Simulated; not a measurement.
# Charge state +1 of V_C in K2PdC2 (P-3m1), part 2 of 2

Wanted: the geometry of V_C at charge +1 in K2PdC2 (P-3m1), and the states that it brings. We take a cell of 60 host atoms with 1 C taken out.

Plane-wave PAW DFT, PBEsol; relaxation and single points of a defect supercell at fixed charge in a uniform background.

So far: Set-up; Relaxing the atoms, PBEsol.

**2. Relaxing the atoms, PBEsol (continued)**

Level of this step: plane-wave PAW DFT, PBEsol; relaxation of all atoms of a defect supercell at fixed charge in a uniform background.

The steps of the relaxation:

| step | energy less that of the first step (eV) | largest force component (eV/Å) |
| --- | --- | --- |
| 1 | 0.0000 | 6.2561 |
| 2 | -1.9094 | 2.4117 |
| 3 | -2.2727 | 0.4596 |
| 4 | -2.2767 | 0.1052 |
| 5 | -2.2725 | 0.0548 |
| 6 | -2.2874 | 0.0239 |
| 7 | -2.2882 | 0.0167 |

Relaxation step 5 was tried and not accepted.

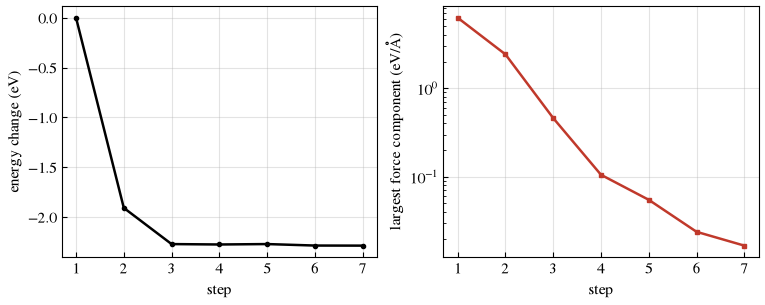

Energy and largest force along the relaxation.

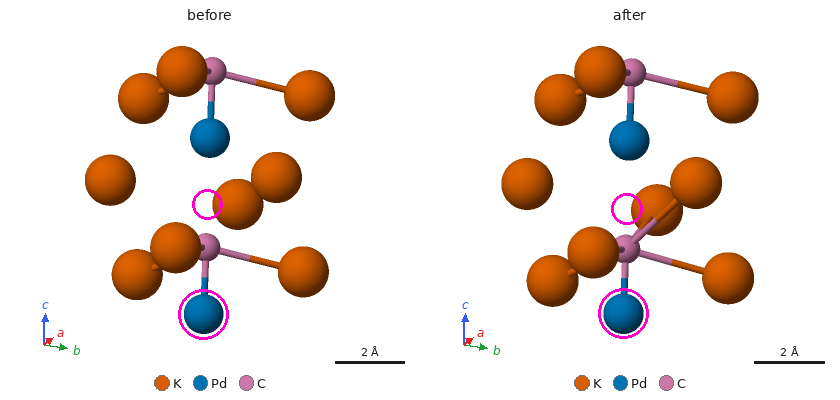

Before and after: the atoms that start within 5 Å of the centre. Pd53, which moves most, is ringed if it is among them. A ring with no atom in it marks the empty centre. Bonds to atoms that aren't drawn are left out.

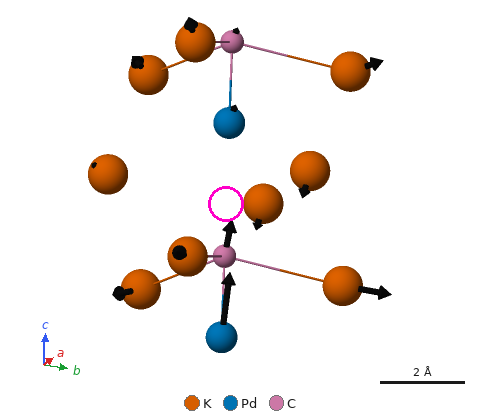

Displacements in the relaxation from the typed sites near the centre, exaggerated, the mean shift taken out; the longest in the cell stands for 0.20 Å. A ring marks the centre wherever it is empty. Bonds to atoms that aren't drawn are left out.

The atoms that moved most (Å, from the sites as typed, ahead of the random displacement, the mean shift of all atoms taken out):

| atom | dx | dy | dz | length |
| --- | --- | --- | --- | --- |
| Pd53 | 0.002 | 0.018 | 0.196 | 0.197 |
| K52 | -0.002 | 0.125 | -0.013 | 0.126 |
| K42 | 0.112 | -0.053 | -0.009 | 0.124 |
| K12 | -0.108 | -0.046 | 0.000 | 0.117 |
| C54 | 0.001 | 0.017 | 0.104 | 0.105 |
| K17 | -0.054 | -0.023 | 0.045 | 0.074 |
| K47 | 0.054 | -0.027 | 0.041 | 0.073 |
| K56 | -0.002 | 0.068 | 0.028 | 0.073 |

The largest force component ends at 0.0167 eV/Å, within the tolerance of 0.02 eV/Å. The energy fell by 2.29 eV, counted from the randomly displaced start.

Neighbours of the ideal centre at the end:

| atom | distance (Å) |
| --- | --- |
| C54 | 1.174 |
| Pd57 | 1.996 |
| K51 | 2.976 |
| K21 | 2.981 |
| K11 | 2.996 |
| Pd53 | 3.060 |
| K12 | 3.538 |
| K52 | 3.553 |
| K42 | 3.554 |

**3. Single point**

This run also reports how far each state near the gap is spread, and the spin density at the nuclei.

qp1_M1.point/input.yaml reads:

```yaml
crystal:
  checkpoint: "../qp1_M1.relax.run"
  host: checkpoint
total_charge: 1
basis:
  ecutwfc: 420
  xc_grid: 2
hamiltonian:
  xc: pbesol
kpoints:
  mp_grid: { grid: [1, 1, 1], shift: [0.25, 0.25, 0.25] }
magnetization:
  spin_polarized: true
  initial_magnetization: 1
  spin_locking: { lock_magnetization: hard }
scf:
  occupations: { method: fixed }
  max_iter: 100
output:
  forces: true
  eigenvalues: true
  charged_corrections:
    epsilon: [3.61, 3.61, 9.37]
    static_epsilon: [6.18, 6.18, 20.91]
    defect_position: [0.5, 0.666667, 0.310098]
  eigenstates: { localisation: true }
  populations: true
  efg: {}
  band_densities: [{ bands: [v1, v1] }, { bands: [c1, c1] }]
  write_density: true
  write_potential: true
  volumetric_format: npy
checkpoint:
  read: "../qp1_M1.relax.run"
  write: "../qp1_M1.point.run"
  compress: false
  write_wavefunctions: false
  write_every: 100000
```

The run is started by

```console
$ dft run input.yaml --threads 4 --pin off --max-ram 6594MiB --backend cpu --events-out ev --progress --plain --runs-dir out
```

Numbers of over 12 decimals in the logs are rounded to 6 here.

The log of the run:

```text
[...]
crystal.checkpoint: the structure is that of <dir>, a `relax` run, at its step 7: its result, under pbesol at a charge of 1 e; 59 atoms read, 0 with a starting moment; crystal.structure_sha256 for this input is
Pd: output.efg is read without spin–orbit coupling, which moves field gradients at and beside such atoms by some per cent and up to a factor of two; PAW files take it under magnetization.noncollinear and magnetization.spin_orbit
[...]
Crystal: 59 atoms, lattice volume = 1405.716 Å³
Basis set: ecut = 420 eV, 27449 PW (Γ), exchange–correlation on 144×216×144 points (8 copies of the dense FFT grid, shifted against one another)
Bands: 321, of which v1, the nominal top of the filled ones, is band 262 counted from 1 (261 counted from 0)
Symmetry: 1 space group operations
[...]
k-points: 1
[...]
Stability of the state it starts from, as read at its close in the collinear treatment: not read negative (Ritz values of 1 − χ₀K, real part plus size of imaginary part, from 0.15 to 0.15, by its mixing steps under no symmetry); [...]
Starting moments: Σ|m| = 1 μB on 59 of 59 sites; this step starts from the density that it was given
[...]
SCF iter   1: F=—  HF=-124936.215928 eV  |F-HF|=—  |Δ(HF+E_count)|=         —  Δρ=3.06e-7 (↑3.06e-7 ↓2.52e-7)  dr2=6.08e-9  dr2_m=1.45e-10  M=1.000 μB ∫|m|=1.238 μB  β_m=0.30  ethr=3.63e-12  ⟨swp⟩=3.5  Hψ=1585  notcnv=0
[...]
SCF iter   2: F=-124936.215928 eV  HF=-124936.215928 eV  |F-HF|=3.35e-10  |Δ(HF+E_count)|=  5.82e-10  Δρ=1.09e-7 (↑1.05e-7 ↓1.09e-7)  dr2=4.45e-10  dr2_m=1.00e-10  M=1.000 μB ∫|m|=1.238 μB  ethr=1.16e-12  ⟨swp⟩=6.5  Hψ=2815  notcnv=0
SCF 1 converged in 2 iterations: F = -124936.215928 eV  dr2 = 4.45e-10
[...]
SCF converged after 2 iterations
[...]
Magnetization: 1.0000 μB (262.0000 up, 261.0000 down)
Absolute magnetization: 1.2365 μB (∫|ρ↑−ρ↓|, with the PAW one-centre terms)
[...]
Per-site moments (μB) at R_I (Å): [(-2.9757455856234025e-6, 1.234052), (7.129537137537007e-5, 1.227341), (-0.00338873, 0.815455), [... 56 left out ...]
Free energy (F): -124936.215928 eV
[...]
Internal energy: -124936.215928 eV  (E = F + TS)
E sigma→0 (E₀):  -124936.215928 eV
Fermi energy:    4.870100 (↑ 4.870100, ↓ 4.786901) eV
[...]
--- Forces (eV/Å), atoms counted from 1 ---
  atom   1  K     -0.00053396    -0.00087759     0.00125276
  atom   2  K     -0.00180705     0.00017504    -0.00000618
  [... 8 atoms left out ...]
  atom  11  K     -0.00509606    -0.00254586    -0.00079885
  atom  12  K     -0.00069135    -0.00587907    -0.00162818
  [... 8 atoms left out ...]
  atom  21  K     -0.00104166    -0.00024563     0.00200811
  [... 20 atoms left out ...]
  atom  42  K      0.00154920    -0.00115369    -0.00048836
  [... 8 atoms left out ...]
  atom  51  K      0.00014997     0.00376534    -0.00016190
  atom  52  K      0.00395702     0.00493036     0.00060438
  atom  53  Pd    -0.00279153     0.00034272    -0.00130763
  atom  54  C      0.00285627    -0.00346006     0.00555044
  [... 2 atoms left out ...]
  atom  57  Pd    -0.00018328     0.00138097     0.00661946
  [... 1 atom left out ...]
  atom  59  C      0.00043963    -0.00088522    -0.01666165
  max |Σ_I F_I| component: 4.69e-7 eV/Å
--- PAW observables at the nuclei: V_zz in 10²¹ V/m², potentials from the cell's mean, atoms counted from 1 ---
  [... 20 lines on atoms farther from the defect left out ...]
  atom  11  K  V_zz =    -2.427149   η = 0.6945   by run symmetry: allowed
            electrostatic potential = -2063.747147 V   contact ρ = 34666.974797 e/Å³   contact ρ_s (e/Å³): all electrons +0.010957, valence +0.010925
  atom  12  K  V_zz =    +2.608477   η = 0.8259   by run symmetry: allowed
[...]
atom  21  K  V_zz =    -2.133296   η = 0.8678   by run symmetry: allowed
[...]
atom  42  K  V_zz =    +2.590449   η = 0.9215   by run symmetry: allowed
[...]
atom  51  K  V_zz =    -2.047926   η = 0.9394   by run symmetry: allowed
[...]
atom  52  K  V_zz =    -2.824798   η = 0.7775   by run symmetry: allowed
[...]
atom  53  Pd V_zz =   +19.781580   η = 0.7618   by run symmetry: allowed
[...]
atom  54  C  V_zz =    +6.902803   η = 0.7765   by run symmetry: allowed
[...]
atom  57  Pd V_zz =    +3.555396   η = 0.6287   by run symmetry: allowed
[...]
atom  59  C  V_zz =    -4.234209   η = 0.2174   by run symmetry: allowed
[...]
F Makov-Payne    = n/a  (the rows are of the electrons' constant alone; dft place-levels tells what screens the charge)
[...]
--- Band table (eV) ---
[...]
--- Löwdin populations: 59 sites ---
  site symbol       q [e]    m [muB]
     0      K      8.4126     0.0003
     1      K      8.4143     0.0004
  [... 8 atoms left out ...]
    10      K      8.4435    -0.0005
    11      K      8.4387     0.0152
  [... 8 atoms left out ...]
    20      K      8.4412     0.0047
  [... 20 atoms left out ...]
    41      K      8.4344     0.0129
  [... 8 atoms left out ...]
    50      K      8.4424     0.0068
    51      K      8.4378     0.0048
    52     Pd     17.1216     0.0927
    53      C      4.9562     0.8211
  [... 2 atoms left out ...]
    56     Pd     17.4620     0.0014
  [... 1 atom left out ...]
    58      C      4.6016     0.0436
  spilling = 0.007938 (of n_electrons = 523.000000)
--- Band densities, each state counted as filled ---
  window                                       electrons  max residual (eV)  cut levels
  bands: [v1, v1]                    1.000000 + 1.000000             9.8e-6           0
  bands: [c1, c1]                    1.000000 + 1.000000             1.1e-5           0
```

It took 44 s on 4 threads of Arm Neoverse V2, shared host; peak memory 4.1 GiB; 2.9 min of CPU time.

From eigenstates.tsv, first k-point; energies on the run's zero. The participation number counts the atoms that a state is spread over, of 59; bands count from 0.

| spin | band | energy (eV) | occupation | participation | largest share on | share |
| --- | --- | --- | --- | --- | --- | --- |
| down | 255 | 4.734 | 1.00 | 23.2 | Pd13 | 0.09 |
| down | 256 | 4.761 | 1.00 | 20.6 | Pd43 | 0.11 |
| down | 257 | 4.768 | 1.00 | 21.6 | Pd38 | 0.08 |
| down | 258 | 4.776 | 1.00 | 20.2 | Pd8 | 0.09 |
| down | 259 | 4.781 | 1.00 | 18.7 | Pd48 | 0.10 |
| down | 260 | 4.787 | 1.00 | 18.4 | Pd8 | 0.10 |
| down | 261 | 5.269 | 0.00 | 3.5 | C54 | 0.48 |
| down | 262 | 5.726 | 0.00 | 3.9 | C54 | 0.45 |
| down | 263 | 6.852 | 0.00 | 50.2 | Pd57 | 0.05 |
| down | 264 | 6.928 | 0.00 | 48.0 | Pd57 | 0.05 |
| down | 265 | 7.032 | 0.00 | 32.2 | Pd57 | 0.12 |
| up | 256 | 4.762 | 1.00 | 19.8 | Pd43 | 0.11 |
| up | 257 | 4.769 | 1.00 | 20.5 | Pd38 | 0.10 |
| up | 258 | 4.779 | 1.00 | 21.2 | Pd8 | 0.09 |
| up | 259 | 4.783 | 1.00 | 18.7 | Pd48 | 0.10 |
| up | 260 | 4.788 | 1.00 | 17.5 | Pd8 | 0.11 |
| up | 261 | 4.870 | 1.00 | 4.4 | C54 | 0.41 |
| up | 262 | 4.950 | 0.00 | 3.9 | C54 | 0.45 |
| up | 263 | 6.842 | 0.00 | 48.5 | Pd57 | 0.05 |
| up | 264 | 6.894 | 0.00 | 36.0 | Pd57 | 0.09 |
| up | 265 | 6.995 | 0.00 | 30.9 | Pd57 | 0.13 |
| up | 266 | 7.070 | 0.00 | 49.6 | Pd57 | 0.06 |

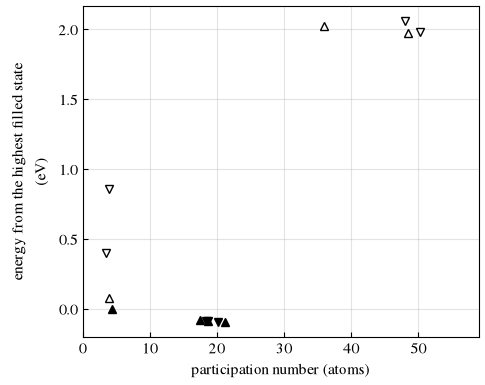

States next to the filling edge at the first k-point: energy against spread. Filled marks are occupied, open marks empty; triangles up and down are the spins.

Under PBEsol at one point at (¼, ¼, ¼), the highest filled state is spin up, spread over 4 of 59 atoms, and the lowest empty one, 0.08 eV above it, is spin up, spread over 4 of 59 atoms.

Löwdin populations of the atoms near the centre, and their excess over far atoms of the same element, which can also hold differences between inequivalent host sites (the log counts sites from 0):

| atom | distance from the centre (Å) | electrons | excess |
| --- | --- | --- | --- |
| C54 | 1.17 | 4.956 | 0.245 |
| Pd57 | 2.00 | 17.462 | 0.100 |
| K51 | 2.98 | 8.442 | 0.026 |
| K21 | 2.98 | 8.441 | 0.025 |
| K11 | 3.00 | 8.443 | 0.028 |
| Pd53 | 3.06 | 17.122 | -0.241 |
| K12 | 3.54 | 8.439 | 0.023 |
| K52 | 3.55 | 8.438 | 0.022 |

The largest moments in the atoms' spheres: C54 0.38, Pd53 0.10, C59 0.01, K12 0.01, K42 0.01, Pd57 0.01 μB.

Isotropic hyperfine couplings from the contact spin densities (Fermi contact term with core polarisation, no dipolar part), the largest:

| atom | isotope | distance from the centre (Å) | contact spin density (e/Å³) | A (MHz) |
| --- | --- | --- | --- | --- |
| C54 | 13C | 1.17 | 0.180 | 29.9 |
| Pd57 | 105Pd | 2.00 | -0.566 | 17.3 |
| C58 | 13C | 5.20 | -0.0818 | -13.6 |
| Pd53 | 105Pd | 3.06 | -0.442 | 13.5 |
| Pd23 | 105Pd | 6.05 | 0.292 | -8.9 |
| K12 | 39K | 3.54 | 0.253 | 7.8 |
| K42 | 39K | 3.55 | 0.206 | 6.4 |
| C59 | 13C | 3.97 | -0.0312 | -5.2 |
| K51 | 39K | 2.98 | 0.129 | 4.0 |
| Pd28 | 105Pd | 5.45 | 0.123 | -3.7 |

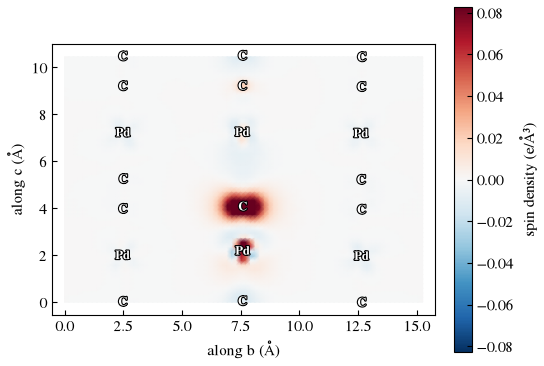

Spin density in the bc plane at fractional x = 0.500, through the centre, with atoms of Pd and C within 0.45 Å of it.

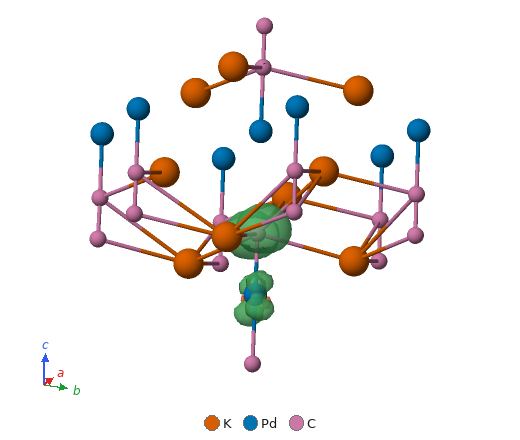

Surfaces of spin density = ±0.042 e/Å³, which hold about 50 % of the integral of its size. The two colours are the two signs. Atoms within 5.5 Å of the centre are drawn.

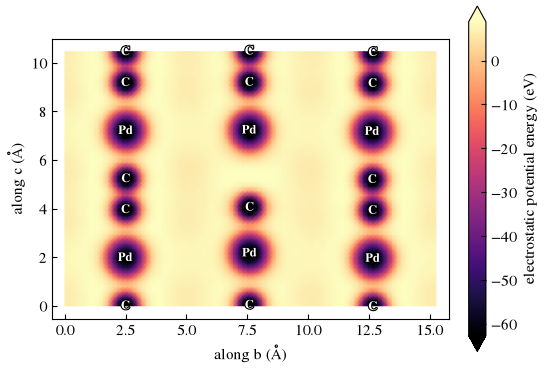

Electrostatic potential energy in the bc plane at fractional x = 0.500, through the centre, with atoms of Pd and C within 0.45 Å of it. With pseudopotentials it is smooth inside the atoms' cores, unlike the true potential.

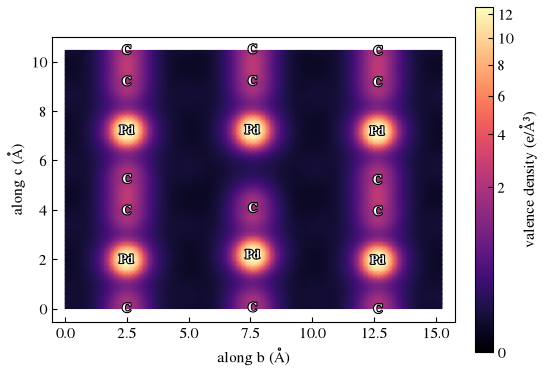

Valence density in the bc plane at fractional x = 0.500, through the centre, with atoms of Pd and C within 0.45 Å of it. It is the smooth field of the valence electrons, not physical close to the nuclei. The colour scale is stretched toward low values.

From the caveats of place-levels on the PBEsol run of this state at one point at (¼, ¼, ¼), each cut to its opening words:

- charge +1 (1 μB): how wide its charge is, is not read beside other atoms or cores, and a band state would take no correction
- charge +1 (1 μB): the far atoms show a dipole or second moment of the defect's charge, for which the correction takes or leaves out 0.06 eV: further moments aren't read, and the [...]

**4. Results**

```
charge                                                                 : +1
total moment                                                           : 1.00 μB, locked in the input
energy gained in the first finished relaxation of this state as set up : 2.29 eV, from the randomly displaced start
largest displacement from the ideal sites                              : 0.20 Å
atoms nearest to the centre                                            : C 1.17, Pd 2.00, K 2.98, K 2.98, K 3.00, Pd 3.06 Å
correction by place-levels, image charge and alignment (PBEsol)        : 0.02 eV
highest filled state at the first k-point                              : spin up, spread over 4 of 59 atoms
lowest empty state at the first k-point                                : 0.08 eV above it, spin up, spread over 4 of 59 atoms
largest contact hyperfine coupling                                     : 30 MHz (13C, C54)
```

What this shows: At charge +1 the cell relaxes by 2.29 eV from its start (a figure that depends in part on that start) in its first finished relaxation; after the last one (PBEsol) atoms stand up to 0.20 Å from the ideal sites; at the first k-point the highest filled state is spread over 4 of 59 atoms and the lowest empty one lies 0.08 eV above it. place-levels (PBEsol) holds charge +1 at 1 μB, and puts (+2/+1) at 0.00 eV (with band filling) and (+1/0) at 0.54 eV above the valence top, with a gap of 1.34 eV. The energy fell by 2.288 eV from the randomly displaced start; against the sites as typed, Pd53 ends farthest off, by 0.20 Å, once the mean shift is taken out. Limits: one k-point off the zone centre stands for the whole zone; PBEsol makes the gap too small and tends to spread out bound carriers; spin–orbit coupling, which can matter with heavy atoms, is left out.

[Logs are printed without paths, hosts, clocks, repeated set-up lines and the standing remarks that a program may print on its own settings, such as how far it seeks lower states.]

[Hosts, paths, dates, database ids (printed as entryN), source tags and the programs' standing remarks are cut or masked in the printed files.]

[A defect's name tells the site on which it was built; relaxed atoms can leave that site.]

[For some hosts the program warned that the k-mesh of the response run may be too coarse for force constants and the static dielectric constant; such warnings are not shown here.]
